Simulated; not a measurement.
# Hf: phonon dispersion

Hf, cubic, space group Fm3̄m (No. 225), a = 4.416 Å. The phonons were computed with PBEsol from force constants that density-functional perturbation theory gave on 4 × 4 × 4 wavevectors (a plane-wave cutoff of 420 eV and 12 × 12 × 12 k-points), at the computed lattice constants. The density of states is smoothed a little.

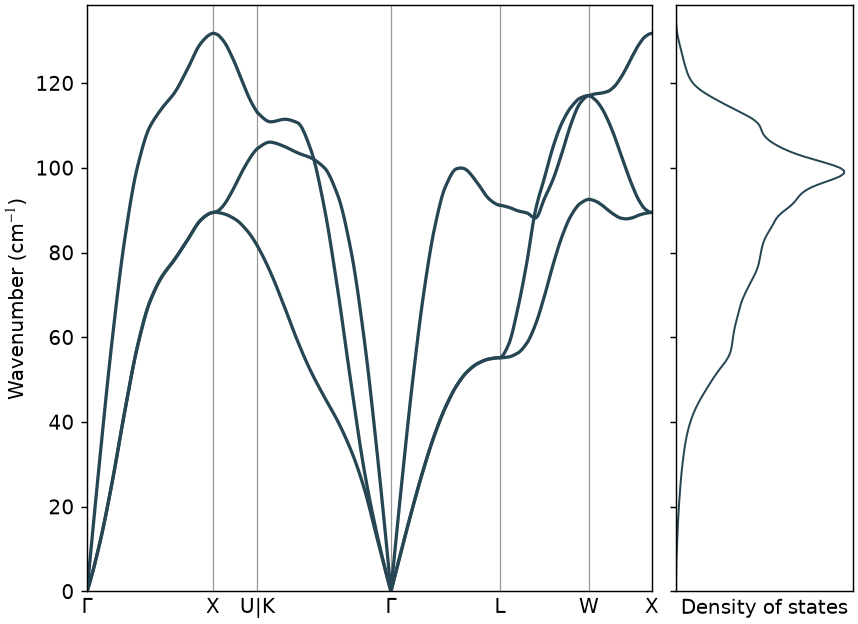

## Exercises

1. How many atoms does the primitive cell hold, judging by the number of branches?
2. What is the highest frequency on the path, in cm⁻¹ and in THz?
3. Which of the acoustic branches coincide along a line from Γ?

## Answers

1. One: there are 3 branches, three for each atom.
2. 132 cm⁻¹, which is 3.95 THz.
3. Along Γ–X, for example, the two lowest branches coincide: they are the transverse acoustic pair, which reaches 89.5 cm⁻¹ at X.

Hf normally takes another structure (P6₃/mmc).

The underlying crystal structure is not the ambient form of Hf, or its cell was measured under non-ambient conditions.

The run (DFPT phonons and electron-phonon coupling, PBEsol, Hf, 1 atom, k-mesh 12×12×12, cutoff 420 eV, q-mesh 4×4×4, dense mesh 16×16×16) took 3.2 min on 4 threads of Arm Neoverse V1, shared host.
